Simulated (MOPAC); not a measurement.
# C3H6O (allyl alcohol) at PM6-D3H4

Wanted: a structure relaxation of C3H6O (allyl alcohol). 

The calculation is run with MOPAC 23.2.5.

4 further runs of the same task are left out: 4 set aside as unsound or not needed.

**The experiment to reproduce.**

From CRC Handbook of Chemistry and Physics, for the gas at 298.15 K: heat of formation -29.8 kcal/mol.

How close the calculation comes is told below.

### 1 The structure to begin with

C3H6O: 10 atoms, total charge 0, spin state singlet. SMILES: `C=CCO`. All atoms were displaced at random from a relaxed shape. The run starts from this shape.

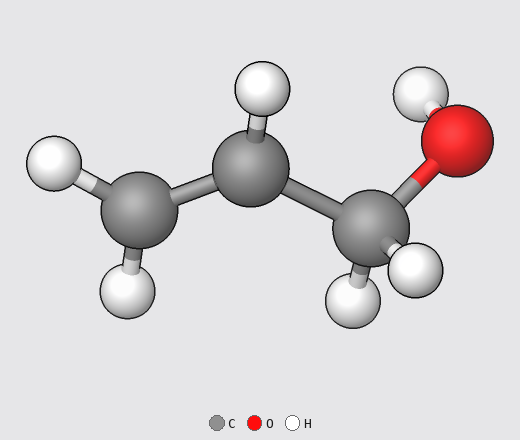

Viewed from a chosen angle; carbon grey, oxygen red, hydrogen white.

### 2 A structure relaxation at PM6-D3H4

The input, mol.mop:

```
PM6-D3H4 EF GNORM=0.01 CYCLES=300 DISP GRADIENTS PRECISE THREADS=1 AUX(PRECISION=6)
optimise of C3H6O

C     -1.103473 +1     0.931113 +1     0.616790 +1
C      0.130664 +1     0.524518 +1     0.381366 +1
C      0.458634 +1    -0.866414 +1    -0.114257 +1
O      1.343617 +1    -0.859052 +1    -1.203540 +1
H     -1.949855 +1     0.287471 +1     0.498203 +1
H     -1.305706 +1     1.952670 +1     0.958996 +1
H      0.968794 +1     1.159820 +1     0.508319 +1
H     -0.455961 +1    -1.418978 +1    -0.370148 +1
H      0.970797 +1    -1.387571 +1     0.666137 +1
H      0.978912 +1    -0.335357 +1    -1.918655 +1
```

Launch:

```bash
$ mopac mol.mop
```

mol.out:

```text
MOPAC v23.2.5
PM6-D3H4 CALCULATION RESULTS
[...]
 *  GNORM      - EXIT WHEN GRADIENT NORM DROPS BELOW 0.010
[...]
           Empirical Formula: C3 H6 O  =    10 atoms
      MOLECULAR POINT GROUP   :   C1
[...]
 CYCLE:     1 TIME:   0.008 TIME LEFT:  2.00D  GRAD.:    94.459 HEAT: -27.89487
[...]
 CYCLE:    51 TIME:   0.008 TIME LEFT:  2.00D  GRAD.:     0.007 HEAT: -30.98118
[...]
     SCF FIELD WAS ACHIEVED
[...]
                              SUM =        -30.98118 KCAL/MOL = FINAL HEAT OF FORMATION
          TOTAL ENERGY            =       -740.03789 EV
          ELECTRONIC ENERGY       =      -2281.81280 EV
          CORE-CORE REPULSION     =       1541.77491 EV
          COSMO AREA              =        103.15 SQUARE ANGSTROMS
          COSMO VOLUME            =         86.01 CUBIC ANGSTROMS
          GRADIENT NORM           =          0.00744          =       0.00235 PER ATOM
          IONIZATION POTENTIAL    =         10.401888 EV
          HOMO LUMO ENERGIES (EV) =        -10.402  0.811
          NO. OF FILLED LEVELS    =         12
          MOLECULAR WEIGHT        =         58.0798         POINT GROUP:  C1
[...]
                             CARTESIAN COORDINATES
   1    C       -1.098476075     0.927271039     0.770317282
   2    C        0.055433053     0.559504623     0.218855068
   3    C        0.364215247    -0.852093001    -0.190765281
   4    O        1.486959804    -0.897428280    -1.085445743
   5    H       -1.914894425     0.231018462     0.953732271
   6    H       -1.290723194     1.954902956     1.076273612
   7    H        0.872951934     1.264591709     0.045386274
   8    H       -0.501557026    -1.350862100    -0.682141630
   9    H        0.741856869    -1.442385893     0.681587750
  10    H        1.296632383    -0.403261758    -1.907374586
           Empirical Formula: C3 H6 O  =    10 atoms
[...]
              NET ATOMIC CHARGES AND DIPOLE CONTRIBUTIONS
  ATOM NO.   TYPE          CHARGE      No. of ELECS.   s-Pop       p-Pop
    1          C          -0.336200        4.3362     1.12128     3.21492
    2          C          -0.167151        4.1672     1.12317     3.04398
    3          C          -0.008503        4.0085     1.09934     2.90917
    4          O          -0.546160        6.5462     1.82072     4.72544
    5          H           0.152552        0.8474     0.84745
    6          H           0.156633        0.8434     0.84337
    7          H           0.157586        0.8424     0.84241
    8          H           0.125337        0.8747     0.87466
    9          H           0.159692        0.8403     0.84031
   10          H           0.306214        0.6938     0.69379
 DIPOLE           X         Y         Z       TOTAL
 POINT-CHG.    -1.726     0.527     0.285     1.827
 HYBRID         0.053     0.207    -0.363     0.421
 SUM           -1.673     0.734    -0.078     1.828
[...]
 * JOB ENDED NORMALLY *
[...]
```

Run time: 0.16 s. Hardware: 1 thread of AMD EPYC 9R14 (Zen 4), shared host.

Steps, from the record of the run:

| step | energy from the first frame kept (eV) | largest force (eV/Å) |
| --- | --- | --- |
| 0 | 0.0000 | 2.2896 |
| 3 | -0.1081 | 0.4670 |
| 6 | -0.1178 | 0.3057 |
| 9 | -0.1205 | 0.0631 |
| 12 | -0.1215 | 0.0830 |
| 15 | -0.1225 | 0.0369 |
| 18 | -0.1232 | 0.0375 |
| 21 | -0.1245 | 0.0872 |
| 24 | -0.1296 | 0.1057 |
| 27 | -0.1315 | 0.0736 |
| 30 | -0.1332 | 0.0563 |
| 33 | -0.1337 | 0.0206 |
| 36 | -0.1338 | 0.0081 |
| 39 | -0.1338 | 0.0131 |
| 42 | -0.1338 | 0.0028 |
| 45 | -0.1338 | 0.0043 |
| 48 | -0.1338 | 0.0003 |
| 50 | -0.1338 | 0.0001 |

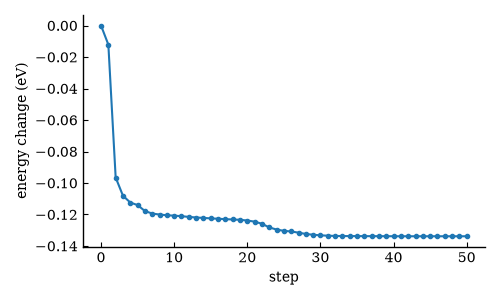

Energy along the run.

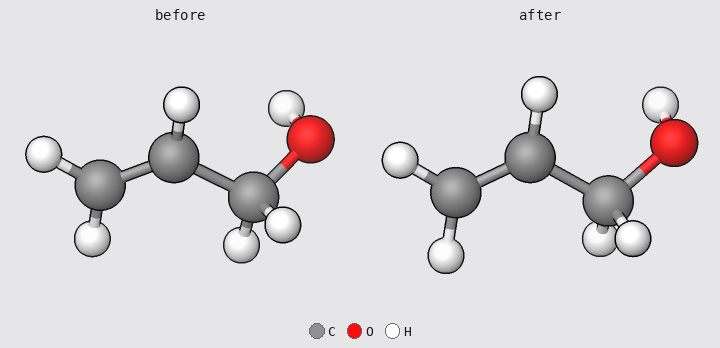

Before and after, at one scale.

After the run. Bond lengths: C1–C2 1.331 Å, C2–C3 1.502 Å, C3–O4 1.436 Å, C1–H5 1.089 Å, C1–H6 1.089 Å, C2–H7 1.093 Å, C3–H8 1.113 Å, C3–H9 1.119 Å, O4–H10 0.978 Å. Some angles: C1–C2–C3 123.4°, C2–C3–O4 111.1°, C1–C2–H7 122.4°, C3–C2–H7 114.1°, C2–C1–H5 122.9°, C2–C1–H6 122.0°, C2–C3–H8 112.4°, C2–C3–H9 110.6°, O4–C3–H8 108.6°, O4–C3–H9 101.8°.

### 3 Outcome

Level: PM6-D3H4.

| quantity | value |
| --- | --- |
| total energy at the end | -27.19589 Eh |
| dipole moment | 1.83 D |
| HOMO energy | -10.40 eV |
| LUMO energy | 0.81 eV |
| HOMO–LUMO gap | 11.21 eV |
| dispersion energy | -2.39 kJ/mol |
| heat of formation | -31.0 kcal/mol |

What this shows: At the final geometry: Bond lengths: C1–C2 1.331 Å, C2–C3 1.502 Å, C3–O4 1.436 Å, C1–H5 1.089 Å, C1–H6 1.089 Å, C2–H7 1.093 Å, C3–H8 1.113 Å, C3–H9 1.119 Å, O4–H10 0.978 Å. Some angles: C1–C2–C3 123.4°, C2–C3–O4 111.1°, C1–C2–H7 122.4°, C3–C2–H7 114.1°, C2–C1–H5 122.9°, C2–C1–H6 122.0°, C2–C3–H8 112.4°, C2–C3–H9 110.6°, O4–C3–H8 108.6°, O4–C3–H9 101.8°. The optimisation took 50 steps and changed the energy by -0.134 eV. The measured heat of formation at 298 K is -29.8 kcal/mol (CRC Handbook of Chemistry and Physics); the method is off by -1.2 kcal/mol.
